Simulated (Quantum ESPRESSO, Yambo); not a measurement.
Two runs on BeTe (F-43m).

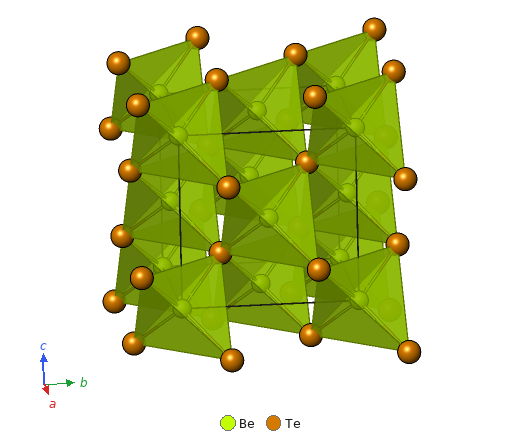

The structure (beryllium green, tellurium orange). Some periodic images of atoms are drawn too.

The database entry behind the starting cell differs from later determinations by our own check (an axis about 1.5 % short against later determinations), so it need not match the best structure at ambient conditions.

```xyz
2
Lattice="0.0000 2.7700 2.7700 2.7700 0.0000 2.7700 2.7700 2.7700 0.0000" Properties=species:S:1:pos:R:3 pbc="T T T"
Be    0.0000    0.0000    0.0000
Te    1.3850    1.3850    1.3850
```

The cell and positions come from the Crystallography Open Database and are kept as given unless a step says otherwise. Spin-orbit coupling is left out unless a run names it.

The first (Yambo, G0W0 on PBE, norm-conserving files, 4×4×4 mesh, 121 bands, screening to 142.9 eV, Godby-Needs plasmon pole) moved the gap on the mesh from 1.86 eV to 3.23 eV.

Q: What gap does the second give (Yambo, G0W0 on PBE with spin-orbit coupling, norm-conserving files, 4×4×4 mesh, 98 bands, screening to 88.4 eV, Godby-Needs plasmon pole)?

2.76 eV, that is −0.48 eV from the first. Spin-orbit coupling splits the edge states.

In the G0W0 run levels were corrected at 2 k points alone, so a gap called «on the mesh» is the least over those, and an edge elsewhere would be missed.

The 4×4×4 mesh is coarse for this cell, which bears on the long-range parts of exchange and screening.

Wall times in the study that this comes from, which may hold more runs than are used here (BeTe, 2 atoms, cutoff 76 Ry), all on 4 MPI ranks of Arm Neoverse V1, shared host:

| program | run | level | k-mesh | bands | wall time |
| --- | --- | --- | --- | --- | --- |
| Quantum ESPRESSO's pw.x | SCF | PBE | 6×6×6 | – | 5.1 s |
| Quantum ESPRESSO's pw.x | states at fixed density | PBE | 4×4×4 | 121 | 7.6 s |
| Quantum ESPRESSO's pw.x | SCF | PBE, spin-orbit | 6×6×6 | – | 19 s |
| Quantum ESPRESSO's pw.x | states at fixed density | PBE, spin-orbit | 4×4×4 | 242 | 41 s |

Each time is that of one step. Some steps read the files of earlier runs, which need not all be listed here.

[Paths, hosts, dates, memory and timing lines, banners, echoed tables and standing remarks are left out of the program output.]

[Logs are printed without paths, hosts, clocks, repeated set-up lines and the standing remarks that a program may print on its own settings, such as how far it seeks lower states.]

[Runs of the session that timed out or met a known fault of the program may be left out.]

[Hosts, paths, dates, database ids (printed as entryN), source tags and the programs' standing remarks are cut or masked in the printed files.]

[This study's Quantum ESPRESSO runs used version 7.5.]
